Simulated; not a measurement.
# Palladium, fcc under PBE: ground state and equation of state, part 2 of 2

What does PBE give for palladium in the fcc structure? We relax it, solve it on a dense k-mesh, switch on spin-orbit coupling, then scale the cell to 7 volumes from 88 to 112 % of the relaxed one and try a fit of the equation of state. The k-meshes are 14×14×14 for the relaxation; 22×22×22 for the dense run; 14×14×14 for spin-orbit coupling; 22×22×22 for the volumes. It starts from a deposited cell (COD).

DFT, PBE, plane waves (420 eV) with PAW, scalar-relativistic.

### Step 6. Equation of state: 92 %

Input file input.yaml:

```yaml
crystal:
  lattice:
    - [0.0, 1.9193785013, 1.9193785013]
    - [1.9193785013, 0.0, 1.9193785013]
    - [1.9193785013, 1.9193785013, 0.0]
  atoms:
    - { symbol: Pd, position: [0.0, 0.0, 0.0] }
hamiltonian:
  xc: pbe
  pseudopotentials:
    kind: paw
    paw:
      Pd: "pseudopotentials/Pd.paw"
basis:
  ecutwfc: 420
  fft_grid_basis: typed
kpoints:
  mp_grid: { grid: [22, 22, 22], shift: [0, 0, 0] }
magnetization:
  spin_polarized: false
scf:
  occupations: { method: fermi_dirac, width: 0.1 }
output:
  stress: true
```

Standard output, cut to the lines that bear on the results:

```text
[...]
Pseudopotentials: kind: paw
Pseudopotential: Pd, paw, valence charge 18, recommended cutoff 420 eV (normal), <dir>
Functional definition: PBE
[...]
Crystal: 1 atoms, lattice volume = 14.142 Å³
Basis set: ecut = 420 eV, 283 PW (Γ)
Bands: 13, of which v1, the nominal top of the filled ones, is band 9 counted from 1 (8 counted from 0)
Symmetry: 48 space group operations
Space group: Fm-3m (ITA 225), of the structure as read, at distance tolerance 2.4e-5 Å
k-points: 328 of 10648
[...]
SCF iter   1: F=—  HF=-6972.825271 eV  |F-HF|=—  |Δ(HF+E_count)|=         —  Δρ=3.97e-3  dr2=1.94e-3  ethr=1.77e-3  ⟨swp⟩=5.0  Hψ=24800  notcnv=0
[...]
SCF iter   6: F=-6972.824947 eV  HF=-6972.824947 eV  |F-HF|=2.73e-12  |Δ(HF+E_count)|=  2.73e-12  Δρ=2.94e-7  dr2=8.62e-12  ethr=1.19e-12  ⟨swp⟩=1.0  Hψ=12803  notcnv=0
[...]
SCF converged after 6 iterations
Free energy (F): -6972.824947 eV
[...]
E sigma→0 (E₀):  -6972.793887 eV
Entropy (-TS):   -0.062119 eV (-62.119 meV/atom)
Fermi energy:    20.997843 eV
[...]
--- Stress (GPa, compression-positive) ---
       17.229696      -0.000000      -0.000000
       -0.000000      17.229696      -0.000000
        0.000000      -0.000000      17.229696
  P = ⅓ Tr σ = 17.2297 GPa (172.297 kbar)
```

Run time: 3.8 s. Hardware: 1 thread of an x86-64 CPU, shared host; peak memory 0.53 GiB.

### Step 7. Equation of state: 96 %

Edit input.yaml of step 6 so:

```diff
@@ -2,5 +2,5 @@
   lattice:
-    - [0.0, 1.9193785013, 1.9193785013]
-    - [1.9193785013, 0.0, 1.9193785013]
-    - [1.9193785013, 1.9193785013, 0.0]
+    - [0.0, 1.9468018993, 1.9468018993]
+    - [1.9468018993, 0.0, 1.9468018993]
+    - [1.9468018993, 1.9468018993, 0.0]
   atoms:
```

Standard output, cut to the lines that bear on the results:

```text
[...]
[... 3 set-up lines as earlier in the session ...]
[...]
Crystal: 1 atoms, lattice volume = 14.757 Å³
Basis set: ecut = 420 eV, 283 PW (Γ)
Bands: 13, of which v1, the nominal top of the filled ones, is band 9 counted from 1 (8 counted from 0)
[... 2 set-up lines as earlier in the session ...]
k-points: 328 of 10648
[...]
SCF iter   1: F=—  HF=-6972.871634 eV  |F-HF|=—  |Δ(HF+E_count)|=         —  Δρ=3.58e-3  dr2=1.55e-3  ethr=1.77e-3  ⟨swp⟩=5.0  Hψ=24772  notcnv=0
[...]
SCF iter   6: F=-6972.871442 eV  HF=-6972.871442 eV  |F-HF|=7.28e-12  |Δ(HF+E_count)|=  2.22e-10  Δρ=4.37e-7  dr2=1.15e-11  ethr=3.13e-12  ⟨swp⟩=1.0  Hψ=12207  notcnv=0
[...]
SCF converged after 6 iterations
Free energy (F): -6972.871442 eV
[...]
E sigma→0 (E₀):  -6972.839150 eV
Entropy (-TS):   -0.064584 eV (-64.584 meV/atom)
Fermi energy:    19.836185 eV
[...]
--- Stress (GPa, compression-positive) ---
        7.422840      -0.000000      -0.000000
        0.000000       7.422840       0.000000
        0.000000       0.000000       7.422840
  P = ⅓ Tr σ = 7.4228 GPa (74.228 kbar)
```

Run time: 4.5 s. Hardware: 1 thread of an x86-64 CPU, shared host; peak memory 0.54 GiB.

### Step 8. Equation of state: 100 %

Edit input.yaml of step 7 so:

```diff
@@ -2,5 +2,5 @@
   lattice:
-    - [0.0, 1.9468018993, 1.9468018993]
-    - [1.9468018993, 0.0, 1.9468018993]
-    - [1.9468018993, 1.9468018993, 0.0]
+    - [0.0, 1.9734737328, 1.9734737328]
+    - [1.9734737328, 0.0, 1.9734737328]
+    - [1.9734737328, 1.9734737328, 0.0]
   atoms:
```

Standard output, cut to the lines that bear on the results:

```text
[...]
[... 3 set-up lines as earlier in the session ...]
[...]
Crystal: 1 atoms, lattice volume = 15.372 Å³
Basis set: ecut = 420 eV, 307 PW (Γ)
Bands: 13, of which v1, the nominal top of the filled ones, is band 9 counted from 1 (8 counted from 0)
[... 2 set-up lines as earlier in the session ...]
k-points: 328 of 10648
[...]
SCF iter   1: F=—  HF=-6972.884845 eV  |F-HF|=—  |Δ(HF+E_count)|=         —  Δρ=3.32e-3  dr2=1.13e-3  ethr=1.77e-3  ⟨swp⟩=5.0  Hψ=24753  notcnv=0
[...]
SCF iter   6: F=-6972.884790 eV  HF=-6972.884790 eV  |F-HF|=6.37e-11  |Δ(HF+E_count)|=  2.20e-10  Δρ=1.60e-6  dr2=1.39e-10  ethr=1.67e-11  ⟨swp⟩=2.0  Hψ=11249  notcnv=0
[...]
SCF converged after 6 iterations
Free energy (F): -6972.884790 eV
[...]
E sigma→0 (E₀):  -6972.851319 eV
Entropy (-TS):   -0.066942 eV (-66.942 meV/atom)
Fermi energy:    18.770852 eV
[...]
--- Stress (GPa, compression-positive) ---
       -0.139812       0.000000      -0.000000
        0.000000      -0.139812      -0.000000
       -0.000000       0.000000      -0.139812
  P = ⅓ Tr σ = -0.1398 GPa (-1.398 kbar)
```

It took 4.9 s on 1 thread of an x86-64 CPU, shared host; peak memory 0.55 GiB.

### Step 9. Equation of state: 104 %

Edit input.yaml of step 8 so:

```diff
@@ -2,5 +2,5 @@
   lattice:
-    - [0.0, 1.9734737328, 1.9734737328]
-    - [1.9734737328, 0.0, 1.9734737328]
-    - [1.9734737328, 1.9734737328, 0.0]
+    - [0.0, 1.9994434706, 1.9994434706]
+    - [1.9994434706, 0.0, 1.9994434706]
+    - [1.9994434706, 1.9994434706, 0.0]
   atoms:
```

Standard output, cut to the lines that bear on the results:

```text
[...]
[... 3 set-up lines as earlier in the session ...]
[...]
Crystal: 1 atoms, lattice volume = 15.987 Å³
Basis set: ecut = 420 eV, 331 PW (Γ)
Bands: 13, of which v1, the nominal top of the filled ones, is band 9 counted from 1 (8 counted from 0)
[... 2 set-up lines as earlier in the session ...]
k-points: 328 of 10648
[...]
SCF iter   1: F=—  HF=-6972.872534 eV  |F-HF|=—  |Δ(HF+E_count)|=         —  Δρ=3.21e-3  dr2=7.21e-4  ethr=1.77e-3  ⟨swp⟩=5.0  Hψ=24659  notcnv=0
[...]
SCF iter   6: F=-6972.872605 eV  HF=-6972.872605 eV  |F-HF|=1.21e-9  |Δ(HF+E_count)|=   3.50e-9  Δρ=4.59e-6  dr2=2.22e-9  ethr=1.62e-10  ⟨swp⟩=2.0  Hψ=12813  notcnv=0
[...]
SCF converged after 6 iterations
Free energy (F): -6972.872605 eV
[...]
E sigma→0 (E₀):  -6972.838011 eV
Entropy (-TS):   -0.069187 eV (-69.187 meV/atom)
Fermi energy:    17.790770 eV
[...]
--- Stress (GPa, compression-positive) ---
       -5.955859      -0.000000      -0.000000
       -0.000000      -5.955859       0.000000
       -0.000000       0.000000      -5.955859
  P = ⅓ Tr σ = -5.9559 GPa (-59.559 kbar)
```

Wall time 4 s (1 thread of an x86-64 CPU, shared host); peak memory 0.54 GiB.

### Step 10. Equation of state: 108 %

Edit input.yaml of step 9 so:

```diff
@@ -2,5 +2,5 @@
   lattice:
-    - [0.0, 1.9994434706, 1.9994434706]
-    - [1.9994434706, 0.0, 1.9994434706]
-    - [1.9994434706, 1.9994434706, 0.0]
+    - [0.0, 2.0247555687, 2.0247555687]
+    - [2.0247555687, 0.0, 2.0247555687]
+    - [2.0247555687, 2.0247555687, 0.0]
   atoms:
```

Standard output, cut to the lines that bear on the results:

```text
[...]
[... 3 set-up lines as earlier in the session ...]
[...]
Crystal: 1 atoms, lattice volume = 16.602 Å³
Basis set: ecut = 420 eV, 331 PW (Γ)
Bands: 13, of which v1, the nominal top of the filled ones, is band 9 counted from 1 (8 counted from 0)
[... 1 set-up line as earlier in the session ...]
Space group: Fm-3m (ITA 225), of the structure as read, at distance tolerance 2.6e-5 Å
k-points: 328 of 10648
[...]
SCF iter   1: F=—  HF=-6972.840652 eV  |F-HF|=—  |Δ(HF+E_count)|=         —  Δρ=3.36e-3  dr2=3.90e-4  ethr=1.77e-3  ⟨swp⟩=5.0  Hψ=24655  notcnv=0
[...]
SCF iter   6: F=-6972.840819 eV  HF=-6972.840819 eV  |F-HF|=6.42e-9  |Δ(HF+E_count)|=   7.13e-9  Δρ=1.06e-5  dr2=1.26e-8  ethr=3.54e-10  ⟨swp⟩=2.0  Hψ=12811  notcnv=0
[...]
SCF converged after 6 iterations
Free energy (F): -6972.840819 eV
[...]
E sigma→0 (E₀):  -6972.805161 eV
Entropy (-TS):   -0.071315 eV (-71.315 meV/atom)
Fermi energy:    16.886350 eV
[...]
--- Stress (GPa, compression-positive) ---
      -10.409793      -0.000000       0.000000
        0.000000     -10.409793      -0.000000
       -0.000000       0.000000     -10.409793
  P = ⅓ Tr σ = -10.4098 GPa (-104.098 kbar)
```

Run time: 3.8 s. Hardware: 1 thread of an x86-64 CPU, shared host; peak memory 0.54 GiB.

### Step 11. Equation of state: 112 %

Edit input.yaml of step 10 so:

```diff
@@ -2,5 +2,5 @@
   lattice:
-    - [0.0, 2.0247555687, 2.0247555687]
-    - [2.0247555687, 0.0, 2.0247555687]
-    - [2.0247555687, 2.0247555687, 0.0]
+    - [0.0, 2.0494501435, 2.0494501435]
+    - [2.0494501435, 0.0, 2.0494501435]
+    - [2.0494501435, 2.0494501435, 0.0]
   atoms:
```

Standard output, cut to the lines that bear on the results:

```text
[...]
[... 3 set-up lines as earlier in the session ...]
[...]
Crystal: 1 atoms, lattice volume = 17.216 Å³
Basis set: ecut = 420 eV, 331 PW (Γ)
Bands: 13, of which v1, the nominal top of the filled ones, is band 9 counted from 1 (8 counted from 0)
[... 2 set-up lines as earlier in the session ...]
k-points: 328 of 10648
[...]
SCF iter   1: F=—  HF=-6972.793911 eV  |F-HF|=—  |Δ(HF+E_count)|=         —  Δρ=3.78e-3  dr2=3.63e-4  ethr=1.77e-3  ⟨swp⟩=5.0  Hψ=24572  notcnv=0
[...]
SCF iter   6: F=-6972.794073 eV  HF=-6972.794073 eV  |F-HF|=2.50e-9  |Δ(HF+E_count)|=   3.49e-8  Δρ=7.00e-6  dr2=3.36e-9  ethr=4.11e-10  ⟨swp⟩=2.0  Hψ=12993  notcnv=0
[...]
SCF converged after 6 iterations
Free energy (F): -6972.794073 eV
[...]
E sigma→0 (E₀):  -6972.757400 eV
Entropy (-TS):   -0.073346 eV (-73.346 meV/atom)
Fermi energy:    16.049107 eV
[...]
--- Stress (GPa, compression-positive) ---
      -13.794605      -0.000000      -0.000000
       -0.000000     -13.794605      -0.000000
       -0.000000       0.000000     -13.794605
  P = ⅓ Tr σ = -13.7946 GPa (-137.946 kbar)
```

It took 4.8 s on 1 thread of an x86-64 CPU, shared host; peak memory 0.55 GiB.

### Step 12. Fitting the volumes

The cell was scaled evenly, with its shape and the fractional positions fixed.

```
V (Å³/atom)  E − E₀ (meV/atom)  P from the stress (GPa)  P from the fit (GPa)
     13.527              145.6                    29.93                 29.62
     14.142               57.5                    17.23                 16.90
     14.757               12.2                     7.42                  7.10
     15.372                0.0                    -0.14                 -0.44
     15.987               13.3                    -5.96                 -6.23
     16.602               46.2                   -10.41                -10.68
     17.216               94.0                   -13.79                -14.07
```

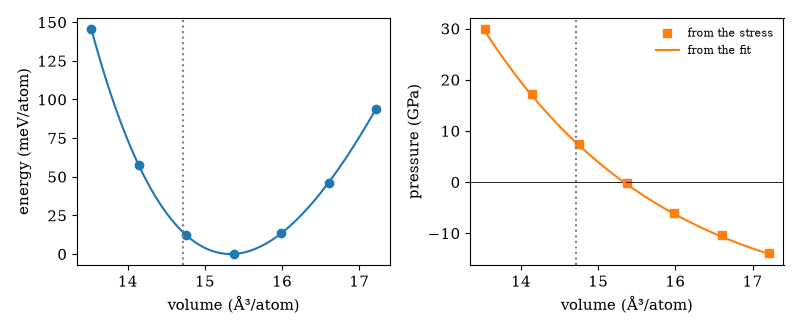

Energy and pressure against volume; the lines are the Birch-Murnaghan fit; the dotted line marks the deposited volume.

A third-order Birch-Murnaghan fit gives V₀ = 15.331 Å³/atom, B₀ = 167 GPa and B₀′ = 5.5; it misses no point by more than 0.02 meV/atom.

Fit and stress differ a little: one follows E(σ → 0), the other the smeared free energy.

### Step 13. Outcome

The summary covers parts 1 to 2.

```
                      quantity                         value
space group (spins left aside)               Fm-3m (No. 225)
             conventional cell                   a = 3.947 Å
                        volume                15.372 Å³/atom
             shortest distance                       2.791 Å
   against the measured volume       +4.5 % (14.714 Å³/atom)
               gap on the mesh  none (levels filled in part)
                   V₀, B₀, B₀′  15.331 Å³/atom, 167 GPa, 5.5
```

The volume comes out 4.5 % larger than measured. Zero-point motion and any thermal expansion in the deposited cell, which the calculation lacks, would widen the miss. Levels at the Fermi energy are filled in part, as in a metal. The total energy of the spin-orbit run lies -2.1 eV/atom from the scalar one, but the two kinds of run don't share a zero of energy: only differences within one kind count. The fitted modulus is 167 GPa.
